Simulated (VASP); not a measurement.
# Band structures of CdS and CdTe

CdS and CdTe in one structure type (F4̄3m), both from a rev-vdW-DF2 calculation by VASP. They differ in one element alone, S and Te, which stand in one column of the periodic table. Each panel has its zero at its own valence-band top.

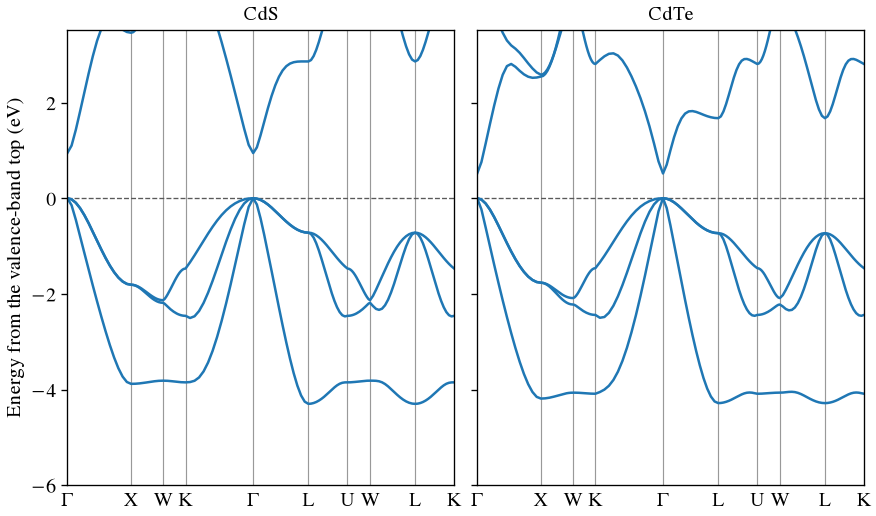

| compound | a (Å) | gap on the path (eV) | kind | valence top | conduction bottom |
| --- | --- | --- | --- | --- | --- |
| CdS | 5.88 | 0.94 | direct | Γ | Γ |
| CdTe | 6.55 | 0.52 | direct | Γ | Γ |

From CdS to CdTe the gap falls, from 0.94 to 0.52 eV. Both gaps are direct on this path. Spin–orbit coupling is left out, which matters most for the heaviest of them.

What the underlying runs cost (VASP, SCF and bands, rev-vdW-DF2, 2 atoms, cutoff 400 eV), on shared hosts:

| formula | k-mesh | hardware | wall time |
| --- | --- | --- | --- |
| CdS | 7×7×7 | 2 MPI ranks of AMD EPYC 9R45 (Zen 5) | 32 s |
| CdTe | 5×5×5 | 2 MPI ranks of AMD EPYC 7R43 (Zen 3) | 1.7 min |
